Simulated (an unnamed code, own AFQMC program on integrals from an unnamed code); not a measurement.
# NH₂O (doublet): quantum Monte Carlo beside coupled cluster at distance N1–O2 = 2.815 Å, cc-pVDZ

How near does AFQMC come to the top of the ladder for NH₂O (doublet)?

Program: unnamed code, Gaussian basis, and an in-house AFQMC program on its integrals; all values are calculated. Level of theory: cc-pVDZ, frozen cores. These are calculated values, not measurements.

The runs, in order: PBE (unrestricted); r2SCAN (unrestricted); PBE0 (unrestricted); B3LYP (unrestricted); wB97M-V (unrestricted); B2PLYP (unrestricted); CCSD(T) on ROHF; Phaseless AFQMC, CISD trial on ROHF; CCSD(T) on UHF; Phaseless AFQMC, CISD trial on UHF.

**1. The geometry**

The geometry derives from a PBE0/def2-TZVP stationary point (not a proven minimum). One bond is set to the value named and the two fragments are kept rigid.

4 atoms, charge 0, spin multiplicity 2.

Atoms are counted from 1 here; the program's logs count them from 0.

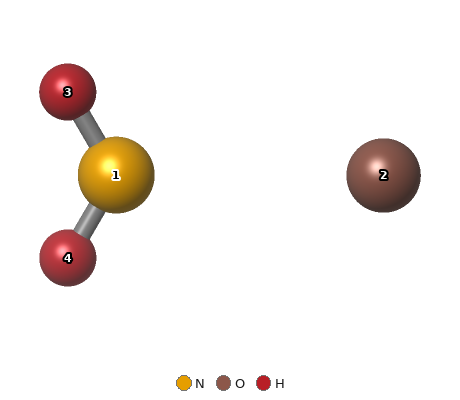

The geometry (nitrogen amber, oxygen brown, hydrogen red); atoms are numbered from 1 in the order of the file.

As a file:

```xyz
4
H2NO
N     0.00000    0.00000    1.37438
O     0.00000    0.00000   -1.44062
H     0.00000    0.87622    1.88429
H     0.00000   -0.87622    1.88429
```

**2. PBE (unrestricted)**

Input file in.yaml:

```yaml
crystal:
  periodic: [false, false, false]
  atoms:
    - {symbol: N, position_ang: [0.000000, 0.000000, 1.374381]}
    - {symbol: O, position_ang: [0.000000, 0.000000, -1.440619]}
    - {symbol: H, position_ang: [0.000000, 0.876220, 1.884286]}
    - {symbol: H, position_ang: [0.000000, -0.876220, 1.884286]}
basis:
  gaussian: {orbitals: cc-pVDZ}
magnetization: {spin_polarized: true, initial_magnetization: 1}
hamiltonian: {xc: {name: PBE}}
output: {orbitals: {seedname: orbitals}}
```

Command:

```console
$ dft run in.yaml --threads 1 --pin off --events-out ev --progress --plain --max-ram 1382MiB
```

What it wrote:

```text
Functional definition: PBE
  name "PBE"
  cite "Perdew, Burke & Ernzerhof, Phys. Rev. Lett. 77, 3865 (1996) doi:10.1103/PhysRevLett.77.3865"
  parent pbe
  parameter kappa = 0.804
  parameter beta = 0.06672455060314922
  exchange = pbe_x(kappa = kappa, mu = beta*pi^2/3)
  correlation = pbe_c(beta = beta)
449 factors; their error is unknown
mean field evaluation 1: about -3536.5777 eV, gradient 5.4e1 eV
mean field evaluation 2: about -3441.2069 eV, gradient 1.3e2 eV
mean field evaluation 4: about -3521.1591 eV, gradient 6.9e1 eV
mean field evaluation 8: about -3557.1056 eV, gradient 1.6e0 eV
mean field evaluation 16: about -3558.7489 eV, gradient 8.7e-2 eV
mean field evaluation 32: about -3558.0788 eV, gradient 1.4e0 eV
mean field evaluation 64: about -3558.1544 eV, gradient 1.7e-4 eV
mean field evaluation 96: about -3557.8071 eV, gradient 8.2e0 eV
mean field evaluation 128: about -3558.4920 eV, gradient 7.4e-1 eV
mean field evaluation 160: about -3558.7470 eV, gradient 4.3e-6 eV
mean field -3558.74701691 eV, -130.7815406662 hartree, gradient 4.3e-6 eV, S^2 1.750141; 16 other end points of the search recorded, 0 dependent functions left out
reference -3558.74703761 eV, -130.7815414267 hartree; 9, 8 occupied and 29, 30 virtual orbitals, 449 factors
Total energy: -3558.74703761 eV, -130.7815414267 hartree
```

Run time: 5.5 s. Hardware: 1 thread of AMD EPYC 9R14 (Zen 4), shared host.

From the report: ⟨S²⟩ of the determinant 1.750 (pure doublet: 0.75). The determinant is far from a pure spin state, so its energy mixes those of several spin states (harmless only where they are near-degenerate, as at dissociation).

**3. r2SCAN (unrestricted)**

in.yaml, as its differences from that of step 2:

```diff
@@ -10,3 +10,2 @@
 magnetization: {spin_polarized: true, initial_magnetization: 1}
-hamiltonian: {xc: {name: PBE}}
-output: {orbitals: {seedname: orbitals}}
+hamiltonian: {xc: {name: r2SCAN}}
```

Launched as before.

What it wrote, shortened:

```text
Functional definition: r2SCAN
  name "r2SCAN"
  cite "Furness, Kaplan, Ning, Perdew & Sun, J. Phys. Chem. Lett. 11, 8208 (2020) doi:10.1021/acs.jpclett.0c02405"
  cite "Furness, Kaplan, Ning, Perdew & Sun, J. Phys. Chem. Lett. 11, 9248 (2020) doi:10.1021/acs.jpclett.0c03077"
  parent r2scan
[...]
449 factors; their error is unknown
[...]
mean field -3561.29927580 eV, -130.8753344502 hartree, gradient 7.3e-6 eV, S^2 1.754890; 7 other end points of the search recorded, 0 dependent functions left out
reference -3561.29928169 eV, -130.8753346668 hartree; 9, 8 occupied and 29, 30 virtual orbitals, 449 factors
Total energy: -3561.29928169 eV, -130.8753346668 hartree
```

Wall time 8.5 s (1 thread of AMD EPYC 9R14 (Zen 4), shared host).

From the report: ⟨S²⟩ of the determinant 1.755 (pure doublet: 0.75). The determinant is far from a pure spin state, so its energy mixes those of several spin states (harmless only where they are near-degenerate, as at dissociation).

**4. PBE0 (unrestricted)**

in.yaml, as its differences from that of step 3:

```diff
@@ -10,2 +10,3 @@
 magnetization: {spin_polarized: true, initial_magnetization: 1}
-hamiltonian: {xc: {name: r2SCAN}}
+hamiltonian: {xc: {name: PBE0}}
+output: {orbitals: {seedname: orbitals}}
```

The command is unchanged.

What it wrote, shortened:

```text
Functional definition: PBE0
  name "PBE0"
  cite "Adamo & Barone, J. Chem. Phys. 110, 6158 (1999) doi:10.1063/1.478522"
  cite "Perdew, Burke & Ernzerhof, Phys. Rev. Lett. 77, 3865 (1996) doi:10.1103/PhysRevLett.77.3865"
  parent pbe
[...]
354 factors; integrals over basis functions are off by at most 1.3e-3 eV
[...]
mean field -3559.24934984 eV, -130.8000010609 hartree, gradient 9.9e-7 eV, S^2 1.753640; 9 other end points of the search recorded, 0 dependent functions left out
reference -3559.24936477 eV, -130.8000016092 hartree; 9, 8 occupied and 29, 30 virtual orbitals, 354 factors
Total energy: -3559.24936477 eV, -130.8000016092 hartree
```

Run time: 4.8 s. Hardware: 1 thread of AMD EPYC 9R14 (Zen 4), shared host.

From the report: ⟨S²⟩ of the determinant 1.754 (pure doublet: 0.75). The determinant is far from a pure spin state, so its energy mixes those of several spin states (harmless only where they are near-degenerate, as at dissociation).

**5. B3LYP (unrestricted)**

in.yaml, as its differences from that of step 4:

```diff
@@ -10,3 +10,2 @@
 magnetization: {spin_polarized: true, initial_magnetization: 1}
-hamiltonian: {xc: {name: PBE0}}
-output: {orbitals: {seedname: orbitals}}
+hamiltonian: {xc: {name: B3LYP}}
```

Launched as before.

What it wrote, shortened:

```text
Functional definition: B3LYP
  name "B3LYP"
  cite "Stephens, Devlin, Chabalowski & Frisch, J. Phys. Chem. 98, 11623 (1994) doi:10.1021/j100096a001"
  cite "Becke, Phys. Rev. A 38, 3098 (1988) doi:10.1103/PhysRevA.38.3098"
  cite "Lee, Yang & Parr, Phys. Rev. B 37, 785 (1988) doi:10.1103/PhysRevB.37.785"
  cite "Vosko, Wilk & Nusair, Can. J. Phys. 58, 1200 (1980) doi:10.1139/p80-159"
[...]
354 factors; integrals over basis functions are off by at most 1.3e-3 eV
[...]
mean field -3563.11401289 eV, -130.9420248082 hartree, gradient 1.2e-6 eV, S^2 1.752681; 9 other end points of the search recorded, 0 dependent functions left out
reference -3563.11417183 eV, -130.9420306491 hartree; 9, 8 occupied and 29, 30 virtual orbitals, 354 factors
Total energy: -3563.11417183 eV, -130.9420306491 hartree
```

Wall time 4.7 s (1 thread of AMD EPYC 9R14 (Zen 4), shared host).

From the report: ⟨S²⟩ of the determinant 1.753 (pure doublet: 0.75). The determinant is far from a pure spin state, so its energy mixes those of several spin states (harmless only where they are near-degenerate, as at dissociation).

**6. wB97M-V (unrestricted)**

in.yaml, as its differences from that of step 5:

```diff
@@ -10,2 +10,3 @@
 magnetization: {spin_polarized: true, initial_magnetization: 1}
-hamiltonian: {xc: {name: B3LYP}}
+hamiltonian: {xc: {name: wB97M-V}}
+output: {orbitals: {seedname: orbitals}}
```

Launched as before.

What it wrote, shortened:

```text
Functional definition: wB97M-V
  name "wB97M-V"
  cite "Mardirossian & Head-Gordon, J. Chem. Phys. 144, 214110 (2016) doi:10.1063/1.4952647"
  cite "Becke, J. Chem. Phys. 107, 8554 (1997) doi:10.1063/1.475007"
  cite "Vydrov & Van Voorhis, J. Chem. Phys. 133, 244103 (2010) doi:10.1063/1.3521275"
  # Of w^i u^j: cxij and so on, Table III.
[...]
  gx(w, u) = 1 - cx + cx01*u + cx10*w
  gss(w, u) = css00 + css04*u^4 + css10*w + css20*w^2 + css43*w^4*u^3
  gos(w, u) = cos00 + cos10*w + (cos20 + cos21*u)*w^2 + (cos60 + cos61*u)*w^6
[...]
      + integral(e_c_pw_mod_opposite_spin*gos(b97_w_opposite, b97_u_opposite)) + vv10(b, c)
354 factors; integrals over basis functions are off by at most 1.3e-3 eV
95 factors; integrals over basis functions are off by at most 7.6e-5 eV
[...]
mean field -3561.72829868 eV, -130.8911007505 hartree, gradient 8.1e-6 eV, S^2 1.753737; 5 other end points of the search recorded, 0 dependent functions left out
reference -3561.72832095 eV, -130.8911015688 hartree; 9, 8 occupied and 29, 30 virtual orbitals, 354 factors
Total energy: -3561.72832095 eV, -130.8911015688 hartree
```

It took 12 s on 1 thread of AMD EPYC 9R14 (Zen 4), shared host.

From the report: ⟨S²⟩ of the determinant 1.754 (pure doublet: 0.75). The determinant is far from a pure spin state, so its energy mixes those of several spin states (harmless only where they are near-degenerate, as at dissociation).

**7. B2PLYP (unrestricted)**

in.yaml, as its differences from that of step 6:

```diff
@@ -10,3 +10,3 @@
 magnetization: {spin_polarized: true, initial_magnetization: 1}
-hamiltonian: {xc: {name: wB97M-V}}
-output: {orbitals: {seedname: orbitals}}
+hamiltonian: {xc: {name: B2PLYP}}
+correlation: {electrons: outside_noble_gas}
```

Launched as before.

What it wrote, shortened:

```text
Functional definition: B2PLYP
  name "B2PLYP"
  cite "Grimme, J. Chem. Phys. 124, 034108 (2006) doi:10.1063/1.2148954"
  cite "Becke, Phys. Rev. A 38, 3098 (1988) doi:10.1103/PhysRevA.38.3098"
  cite "Lee, Yang & Parr, Phys. Rev. B 37, 785 (1988) doi:10.1103/PhysRevB.37.785"
[...]
354 factors; integrals over basis functions are off by at most 1.3e-3 eV
[...]
mean field -3557.86595795 eV, -130.7491623464 hartree, gradient 2.1e-6 eV, S^2 1.756062; 10 other end points of the search recorded, 0 dependent functions left out
2 core orbitals not correlated: weight in the atoms' cores, before any rotation towards them, 1.000 or more for the frozen orbitals, at most 0.000 for the correlated occupied ones
reference -3557.86605679 eV, -130.7491659787 hartree; 7, 6 occupied and 29, 30 virtual orbitals, 354 factors
second order -7.94743540 eV of doubles, -0.00000000 eV of singles
Total energy: -3560.01186435 eV, -130.8280229520 hartree
```

Wall time 7.5 s (1 thread of AMD EPYC 9R14 (Zen 4), shared host).

From the report: ⟨S²⟩ of the determinant 1.756 (pure doublet: 0.75). The determinant is far from a pure spin state, so its energy mixes those of several spin states (harmless only where they are near-degenerate, as at dissociation).

**8. CCSD(T) on ROHF**

in.yaml, as its differences from that of step 7:

```diff
@@ -9,4 +9,3 @@
   gaussian: {orbitals: cc-pVDZ}
-magnetization: {spin_polarized: true, initial_magnetization: 1}
-hamiltonian: {xc: {name: B2PLYP}}
-correlation: {electrons: outside_noble_gas}
+magnetization: {spin_polarized: false, initial_magnetization: 1}
+correlation: {method: ccsd_t, electrons: outside_noble_gas, hamiltonian_folder: ham}
```

Launched as before.

What it wrote, shortened:

```text
Functional definition: HF
  name "HF"
  cite "Fock, Z. Phys. 61, 126 (1930) doi:10.1007/BF01340294"
  parent pbe
[...]
354 factors; integrals over basis functions are off by at most 1.3e-3 eV
[...]
mean field -3543.73255205 eV, -130.2297692596 hartree, gradient 3.0e-6 eV, S^2 0.750000; 21 other end points of the search recorded, 0 dependent functions left out
[...]
determinant -3543.73255205 eV, -130.2297692596 hartree, with singles and doubles -3552.32960203 eV, -130.5457050190 hartree
determinant -3543.33831100 eV, -130.2152811685 hartree, with singles and doubles -3552.04537364 eV, -130.5352598185 hartree
determinant -3543.32779143 eV, -130.2148945813 hartree, with singles and doubles -3552.03777028 eV, -130.5349804000 hartree
determinant -3542.01968021 eV, -130.1668223806 hartree, with singles and doubles -3550.66867169 eV, -130.4846669549 hartree
[...]
determinant -3538.80471222 eV, -130.0486744862 hartree, with singles and doubles -3552.10303187 eV, -130.5373787194 hartree
determinant -3538.80471222 eV, -130.0486744862 hartree, with singles and doubles -3554.68241552 eV, -130.6321693201 hartree
unrestricted determinant -3547.08516973 eV, -130.3529756868 hartree, S^2 1.7617
2 core orbitals not correlated: weight in the atoms' cores, before any rotation towards them, 1.000 or more for the frozen orbitals, at most 0.000 for the correlated occupied ones
reference -3539.67397741 eV, -130.0806193928 hartree; 7, 6 occupied and 29, 30 virtual orbitals, 354 factors
second order -12.58640701 eV of doubles, -0.09290950 eV of singles
cycle   1  -14.99967874 eV  change    1.4e-6 eV  update   1.8e-6
cycle   2  -14.99967836 eV  change    3.8e-7 eV  update   1.4e-6
perturbative correction -0.09754890 eV, -0.0035848561 hartree
WARN: the results are in doubt because among natural orbitals the method converges to other amplitudes
Total energy: -3554.77120468 eV, -130.6354322616 hartree
In doubt: among natural orbitals the method converges to other amplitudes
```

Wall time 7 s (1 thread of AMD EPYC 9R14 (Zen 4), shared host).

From the report: correlation -15.0972 eV; T1 0.296; largest double amplitude 0.06. Mind the lines of doubt at the end of the log.

This run also writes the integrals to the folder ham.

(Part 1 of 2 ends here.)
